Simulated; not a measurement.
# TaC (Fm-3m): thermal expansion from first principles, part 3 of 3

Wanted: α(T), C_P(T) and B(T) of TaC in the quasi-harmonic approximation.

DFT RPBE, scalar-relativistic, plane waves, PAW.

So far, principal linear expansion coefficients at 298 K (× 1e-6/K): step 7 (phonons on strained cells, q-mesh 2×2×2) 6.94. The relaxed cell has a = 4.495 Å (conventional setting).

The database entry behind the starting cell differs from later determinations by our own check (0.1 to 0.3 % short, probably kX units), so it need not match the best structure at ambient conditions.

### 8. The quasi-harmonic study, q-mesh 4×4×4

Thermal expansion follows from how the free energy of the vibrations (and of the electrons in a metal) changes with strain, so the program makes strained cells, their phonons and a fit in one run.

input.yaml

```yaml
crystal:
  lattice:
    - [0.0, 2.2474186164, 2.2474186164]
    - [2.2474186164, 0.0, 2.2474186164]
    - [2.2474186164, 2.2474186164, 0.0]
  atoms:
    - { symbol: Ta, position: [0.0, 0.0, 0.0] }
    - { symbol: C, position: [0.5, 0.5, 0.5] }
kpoints:
  mp_grid: { grid: [16, 16, 16] }
hamiltonian:
  xc: rpbe
scf:
  occupations: { method: methfessel_paxton, width: 0.2 }
output:
  eigenvalues: true
phonons:
  method: dfpt
  qmesh: [4, 4, 4]
  temperatures: { t_max: 1200.0, t_step: 50 }
  thermal_expansion: {}
```

Launch:

```
dft run input.yaml --threads 4 --pin off --max-ram 8192MiB --backend cpu --events-out ev --progress --plain --runs-dir out
```

Numbers of over 12 decimals in the logs are rounded to 6 here.

The program printed:

```text
[...]
Crystal: 2 atoms, lattice volume = 22.703 Å³
Basis set: ecut = 487.2 eV, 537 PW (Γ), exchange–correlation on 48×48×48 points (8 copies of the dense FFT grid, shifted against one another)
Bands: 13, of which v1, the nominal top of the filled ones, is band 9 counted from 1 (8 counted from 0)
Symmetry: 48 space group operations
[...]
k-points: 145 of 4096
[...]
SCF iter   1: F=—  HF=-10198.175324 eV  |F-HF|=—  |Δ(HF+E_count)|=         —  Δρ=2.83e-3  dr2=8.05e-4  ethr=1.77e-3  ⟨swp⟩=5.3  Hψ=9424  notcnv=0
[...]
SCF iter   7: F=-10198.175430 eV  HF=-10198.175430 eV  |F-HF|=1.82e-12  |Δ(HF+E_count)|=  3.46e-11  S|Δr|=    0.00e0  Δρ=1.62e-7  dr2=2.98e-12  ethr=1.00e-12  ⟨swp⟩=6.8  Hψ=8380  notcnv=0
SCF 1 converged in 7 iterations: F = -10198.175430 eV  dr2 = 2.98e-12
[...]
relax step   1: F+E_penalty+E_count = -10198.17542951 eV  Δ(F+E_penalty+E_count) = +0.000e0 eV  max|allowed force component| = 3.911e-30 eV/Å  Δτ_max = 0.0000 Å  (7 SCF iters, accepted)
SCF converged after 7 iterations
[...]
Free energy (F): -10198.175430 eV
[...]
Internal energy: -10198.178732 eV  (E = F + TS)
E sigma→0 (E₀):  -10198.176255 eV
Entropy (-TS):   0.003302 eV (1.651 meV/atom)
Fermi energy:    19.552480 eV
[...]
--- Stress (GPa, compression-positive) ---
       -0.037439      -0.000000      -0.000000
        0.000000      -0.037439      -0.000000
        0.000000       0.000000      -0.037439
  P = ⅓ Tr σ = -0.0374 GPa (-0.374 kbar)
--- Band table (eV; the first three rows and the last of 145) ---
  k-point 0: bands = [... 5 lower, 18.2882, 18.2882, 18.2882, 19.0793, 19.0793, 19.0793, 20.1961, 20.1961]
  k-point 1: bands = [... 5 lower, 17.6838, 18.0192, 18.0192, 18.7499, 18.7499, 19.4435, 21.0061, 21.0061]
  k-point 2: bands = [... 5 lower, 16.6572, 17.1597, 17.1597, 18.9287, 18.9287, 19.8473, 22.3111, 22.3111]
  k-point 144: bands = [... 5 lower, 14.3741, 14.6192, 14.6192, 21.1322, 21.1322, 23.5289, 24.3432, 25.6441]
── thermal expansion: 3 new cells, 3 in all ──
thermal expansion: relaxation of cell 2
thermal expansion: relaxation of cell 3
── thermal expansion: 2 new cells, 5 in all ──
thermal expansion: relaxation of cell 4
thermal expansion: lower-state search of cell 4
thermal expansion: electrons of cell 4
thermal expansion: phonons of cell 4
[...]
thermal expansion: relaxation of cell 5
thermal expansion: electrons of cell 1
thermal expansion: electrons of cell 2
thermal expansion: electrons of cell 3
thermal expansion: electrons of cell 5
thermal expansion: phonons of cell 5
[...]
── thermal expansion: 5 new cells, 10 in all ──
thermal expansion: relaxation of cell 6
thermal expansion: relaxation of cell 7
thermal expansion: relaxation of cell 8
thermal expansion: relaxation of cell 9
thermal expansion: relaxation of cell 10
thermal expansion: electrons of cell 6
thermal expansion: electrons of cell 7
thermal expansion: electrons of cell 8
thermal expansion: electrons of cell 9
thermal expansion: electrons of cell 10
thermal expansion: phonons of cell 6
[...]
thermal expansion: phonons of cell 7
[...]
--- Relaxed structure (1 steps of the walk, 1 accepted, 0 SCFs on fresh bases) ---
  F+E_penalty+E_count = -10198.17542951 eV   max|allowed force component| = 3.911e-30 eV/Å
  atoms:
    - { symbol: Ta, position: [0.0, 0.0, 0.0] }
    - { symbol: C, position: [0.5, 0.5, 0.5] }
--- Thermal expansion: 10 cells in 3 rounds, 0 GPa ---
  no lower state was reached at cell 4; its state was not examined: fill_not_monotonic
  without vibrations: a 3.17820, b 3.17820, c 3.17820 Å, V 22.7002 Å³, B 312.89 GPa
  at 0 K: a 3.18390, b 3.18390, c 3.18390 Å, V 22.8225 Å³, B 307.37 GPa
  zero-point expansion: a +0.179, b +0.179, c +0.179, V +0.539 %
[...]
0.00    3.18390    3.18390    3.18390    22.8225 |    0.00    0.00    0.00    0.00 |   11.83 |     0.000     0.000 |   307.37   307.37
   150.00    3.18506    3.18506    3.18506    22.8474 |    4.43    4.43    4.43   13.30 |   16.49 |    24.989    24.878 |   304.39   305.75
   298.15    3.18765    3.18765    3.18765    22.9033 |    6.39    6.39    6.39   19.16 |       - |    38.290    37.838 |   298.81   302.38
   400.00    3.18986    3.18986    3.18986    22.9510 |    7.16    7.16    7.16   21.49 |   20.43 |    43.285    42.533 |   294.40   299.61
   550.00    3.19348    3.19348    3.19348    23.0292 |    7.90    7.90    7.90   23.70 |   21.82 |    47.398    46.166 |   287.44   295.11
   700.00    3.19740    3.19740    3.19740    23.1141 |    8.44    8.44    8.44   25.31 |   22.90 |    49.817    48.069 |   280.05   290.24
   850.00    3.20157    3.20157    3.20157    23.2045 |    8.91    8.91    8.91   26.74 |   23.83 |    51.539    49.226 |   272.26   285.05
  1000.00    3.20596    3.20596    3.20596    23.3002 |    9.38    9.38    9.38   28.15 |   24.69 |    52.959    50.023 |   264.06   279.56
  1150.00    3.21060    3.21060    3.21060    23.4014 |    9.88    9.88    9.88   29.63 |   25.53 |    54.264    50.629 |   255.44   273.78
  1200.00    3.21219    3.21219    3.21219    23.4364 |   10.05   10.05   10.05   30.15 |   25.81 |    54.691    50.803 |   252.46   271.78
[...]
vibrations' free energy: its fit passes through its cells
[...]
free energies summed between the sampled wave vectors
[...]
```

Wall time 20 min (4 threads of Arm Neoverse V2, shared host); peak memory 3.8 GiB; 76 min of CPU time.

Numbers from this step:

| Quantity | Value |
| --- | --- |
| volume expansion coefficient at 298 K | 19.16 1e-6/K |
| C_P at 298 K | 19.14 J/mol-atom/K |
| entropy at 298 K | 21.89 J/mol-atom/K |
| isothermal bulk modulus at 298 K | 298.8 GPa |
| Grüneisen parameter at 298 K | 2.087 |
| volume at 298 K | 11.45 Å³/atom |
| principal linear expansion coefficients at 298 K | 6.387, 6.387, 6.387 1e-6/K |

Strained cells of the study; zero-point energy where phonons were solved; the pressures are stresses at a fixed cutoff and can carry an offset from the finite basis. Expansion cells, by row:

| cell | \|a\| (Å) | \|b\| (Å) | \|c\| (Å) | V (Å³/atom) | E - E_lowest (meV/atom) | pressure, compression positive (GPa) | gap (eV) | zero-point energy (meV/atom) |
| --- | --- | --- | --- | --- | --- | --- | --- | --- |
| 1 | 3.178 | 3.178 | 3.178 | 11.35 | 0 | -0.046 | - | - |
| 2 | 3.204 | 3.204 | 3.204 | 11.63 | 6.284 | -7.153 | - | - |
| 3 | 3.153 | 3.153 | 3.153 | 11.08 | 6.38 | 7.816 | - | - |
| 4 | 3.178 | 3.178 | 3.178 | 11.35 | 0 | -0.075 | - | 67.86 |
| 5 | 3.194 | 3.194 | 3.194 | 11.52 | 2.523 | -4.606 | - | 66.09 |
| 6 | 3.208 | 3.208 | 3.208 | 11.67 | 8.339 | -8.186 | - | 64.61 |
| 7 | 3.222 | 3.222 | 3.222 | 11.83 | 18.48 | -11.89 | - | 62.97 |
| 8 | 3.147 | 3.147 | 3.147 | 11.02 | 10 | 9.89 | - | - |
| 9 | 3.163 | 3.163 | 3.163 | 11.18 | 2.438 | 4.753 | - | - |
| 10 | 3.245 | 3.245 | 3.245 | 12.08 | 40.8 | -17.04 | - | - |

Quasi-harmonic; a, b, c are the run's own cell vectors. Expansion, by row:

| T (K) | a (Å) | b (Å) | c (Å) | alpha (deg) | beta (deg) | gamma (deg) | cell volume (Å³/cell) | alpha_a (1e-6/K) | alpha_b (1e-6/K) | alpha_c (1e-6/K) | alpha_V (1e-6/K) | C_P (J/mol-atom/K) | C_V (J/mol-atom/K) | S (J/mol-atom/K) | B_T (GPa) | B_S (GPa) | Grueneisen | extrapolation | fit error (1e-6/K) |
| --- | --- | --- | --- | --- | --- | --- | --- | --- | --- | --- | --- | --- | --- | --- | --- | --- | --- | --- | --- |
| 0 | 3.184 | 3.184 | 3.184 | 60 | 60 | 60 | 22.82 | 0 | 0 | 0 | 0 | 0 | 0 | 0 | 307.4 | 307.4 | - | 0 | 0 |
| 50 | 3.184 | 3.184 | 3.184 | 60 | 60 | 60 | 22.82 | 1.71 | 1.71 | 1.71 | 5.13 | 4.451 | 4.448 | 1.69 | 307.1 | 307.2 | 2.432 | 0 | 0 |
| 100 | 3.184 | 3.184 | 3.184 | 60 | 60 | 60 | 22.83 | 3.51 | 3.51 | 3.51 | 10.54 | 9.583 | 9.56 | 6.624 | 305.9 | 306.6 | 2.318 | 0 | 0 |
| 150 | 3.185 | 3.185 | 3.185 | 60 | 60 | 60 | 22.85 | 4.43 | 4.43 | 4.43 | 13.3 | 12.49 | 12.44 | 11.07 | 304.4 | 305.8 | 2.239 | 0 | 0 |
| 200 | 3.186 | 3.186 | 3.186 | 60 | 60 | 60 | 22.86 | 5.22 | 5.22 | 5.22 | 15.65 | 15.15 | 15.05 | 15.04 | 302.7 | 304.7 | 2.166 | 0 | 0 |
| 250 | 3.187 | 3.187 | 3.187 | 60 | 60 | 60 | 22.88 | 5.88 | 5.88 | 5.88 | 17.63 | 17.42 | 17.25 | 18.67 | 300.8 | 303.6 | 2.117 | 0 | 0 |
| 298.1 | 3.188 | 3.188 | 3.188 | 60 | 60 | 60 | 22.9 | 6.39 | 6.39 | 6.39 | 19.16 | 19.14 | 18.92 | 21.89 | 298.8 | 302.4 | 2.087 | 0 | 0.01 |
| 300 | 3.188 | 3.188 | 3.188 | 60 | 60 | 60 | 22.9 | 6.4 | 6.4 | 6.4 | 19.21 | 19.2 | 18.98 | 22.01 | 298.7 | 302.3 | 2.086 | 0 | 0.01 |
| 350 | 3.189 | 3.189 | 3.189 | 60 | 60 | 60 | 22.93 | 6.82 | 6.82 | 6.82 | 20.47 | 20.58 | 20.28 | 25.08 | 296.6 | 301 | 2.067 | 0 | 0.01 |
| 400 | 3.19 | 3.19 | 3.19 | 60 | 60 | 60 | 22.95 | 7.16 | 7.16 | 7.16 | 21.49 | 21.64 | 21.27 | 27.9 | 294.4 | 299.6 | 2.056 | 0 | 0.01 |
| 450 | 3.191 | 3.191 | 3.191 | 60 | 60 | 60 | 22.98 | 7.45 | 7.45 | 7.45 | 22.34 | 22.48 | 22.02 | 30.5 | 292.1 | 298.1 | 2.05 | 0 | 0.01 |
| 500 | 3.192 | 3.192 | 3.192 | 60 | 60 | 60 | 23 | 7.69 | 7.69 | 7.69 | 23.06 | 23.15 | 22.61 | 32.91 | 289.8 | 296.6 | 2.047 | 0 | 0.01 |
| 550 | 3.193 | 3.193 | 3.193 | 60 | 60 | 60 | 23.03 | 7.9 | 7.9 | 7.9 | 23.7 | 23.7 | 23.08 | 35.14 | 287.4 | 295.1 | 2.046 | 0 | 0.01 |
| 600 | 3.195 | 3.195 | 3.195 | 60 | 60 | 60 | 23.06 | 8.09 | 8.09 | 8.09 | 24.27 | 24.16 | 23.46 | 37.22 | 285 | 293.5 | 2.047 | 0 | 0.01 |
| 650 | 3.196 | 3.196 | 3.196 | 60 | 60 | 60 | 23.09 | 8.27 | 8.27 | 8.27 | 24.81 | 24.56 | 23.77 | 39.17 | 282.6 | 291.9 | 2.05 | 0 | 0.01 |
| 700 | 3.197 | 3.197 | 3.197 | 60 | 60 | 60 | 23.11 | 8.44 | 8.44 | 8.44 | 25.31 | 24.91 | 24.03 | 41 | 280.1 | 290.2 | 2.053 | 0 | 0.01 |
| 750 | 3.199 | 3.199 | 3.199 | 60 | 60 | 60 | 23.14 | 8.6 | 8.6 | 8.6 | 25.8 | 25.22 | 24.26 | 42.73 | 277.5 | 288.5 | 2.057 | 0 | 0.01 |
| 800 | 3.2 | 3.2 | 3.2 | 60 | 60 | 60 | 23.17 | 8.76 | 8.76 | 8.76 | 26.27 | 25.51 | 24.45 | 44.37 | 274.9 | 286.8 | 2.061 | 0 | 0.01 |
| 850 | 3.202 | 3.202 | 3.202 | 60 | 60 | 60 | 23.2 | 8.91 | 8.91 | 8.91 | 26.74 | 25.77 | 24.61 | 45.92 | 272.3 | 285.1 | 2.067 | 0 | 0.01 |
| 900 | 3.203 | 3.203 | 3.203 | 60 | 60 | 60 | 23.24 | 9.07 | 9.07 | 9.07 | 27.21 | 26.02 | 24.76 | 47.4 | 269.6 | 283.2 | 2.072 | 0 | 0.01 |
| 950 | 3.204 | 3.204 | 3.204 | 60 | 60 | 60 | 23.27 | 9.23 | 9.23 | 9.23 | 27.68 | 26.25 | 24.89 | 48.82 | 266.8 | 281.4 | 2.078 | 0 | 0.01 |
| 1000 | 3.206 | 3.206 | 3.206 | 60 | 60 | 60 | 23.3 | 9.38 | 9.38 | 9.38 | 28.15 | 26.48 | 25.01 | 50.17 | 264.1 | 279.6 | 2.085 | 0 | 0.01 |
| 1050 | 3.207 | 3.207 | 3.207 | 60 | 60 | 60 | 23.33 | 9.54 | 9.54 | 9.54 | 28.63 | 26.7 | 25.12 | 51.47 | 261.2 | 277.7 | 2.092 | 0 | 0.01 |
| 1100 | 3.209 | 3.209 | 3.209 | 60 | 60 | 60 | 23.37 | 9.71 | 9.71 | 9.71 | 29.13 | 26.92 | 25.22 | 52.71 | 258.4 | 275.7 | 2.099 | 0 | 0.01 |
| 1150 | 3.211 | 3.211 | 3.211 | 60 | 60 | 60 | 23.4 | 9.88 | 9.88 | 9.88 | 29.63 | 27.13 | 25.31 | 53.91 | 255.4 | 273.8 | 2.107 | 0 | 0.01 |
| 1200 | 3.212 | 3.212 | 3.212 | 60 | 60 | 60 | 23.44 | 10.05 | 10.05 | 10.05 | 30.15 | 27.35 | 25.4 | 55.07 | 252.5 | 271.8 | 2.115 | 0 | 0.02 |

Table of expansion coefficient by temperature; values in 1e-6/K:

| temperature (K) | volume | principal 1 |
| --- | --- | --- |
| 0 | 0 | 0 |
| 150 | 13.3 | 4.43 |
| 298 | 19.2 | 6.39 |
| 350 | 20.5 | 6.82 |
| 500 | 23.1 | 7.69 |
| 650 | 24.8 | 8.27 |
| 800 | 26.3 | 8.76 |
| 900 | 27.2 | 9.07 |
| 1050 | 28.6 | 9.54 |
| 1200 | 30.1 | 10.1 |

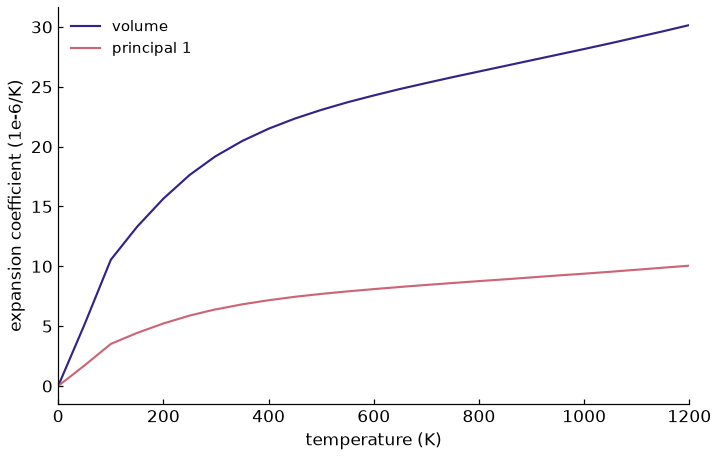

Expansion coefficient against temperature.

Changing the q-mesh (2×2×2 → 4×4×4) takes the volume expansion at 298 K from 20.8 to 19.2 × 10⁻⁶/K and B_T from 297 to 299 GPa.

### 9. Results

```yaml
settings_of_these_figures: RPBE, 487.2 eV, k 16×16×16, q 4×4×4
volume_expansion_coefficient_at_298_k: 19.16 1e-6/K
c_p_at_298_k: 19.14 J/mol-atom/K
entropy_at_298_k: 21.89 J/mol-atom/K
isothermal_bulk_modulus_at_298_k: 298.8 GPa
grueneisen_parameter_at_298_k: 2.087
volume_at_298_k: 11.45 Å³/atom
principal_linear_expansion_coefficients_at_298_k: 6.387, 6.387, 6.387 1e-6/K
```

**Reading.** Near room temperature TaC expands by 19.2 × 10⁻⁶/K in volume by RPBE, with C_P = 19.1 J/(mol K) per mole of atoms and B_T = 299 GPa. C_P at room temperature is 77 % of the classical 3R an atom, so the stiffest modes are still partly frozen out. In this metal the study includes the electrons' free energy, which adds a term that grows with temperature, so the heat capacities need not level off at 3R. Changing the q-mesh moves the volume expansion at 298 K between 19.2 and 20.8 × 10⁻⁶/K, while the CPU time spans a factor of 5.7. The PAW files were made for PBE and are used here under another functional, for which the program regenerates the frozen cores.

[Logs are printed without paths, hosts, clocks, repeated set-up lines and the standing remarks that a program may print on its own settings, such as how far it seeks lower states.]

[Hosts, paths, dates, database ids (printed as entryN), source tags and the programs' standing remarks are cut or masked in the printed files.]

[A step with changed settings may run another functional than the one named; its input shows which.]
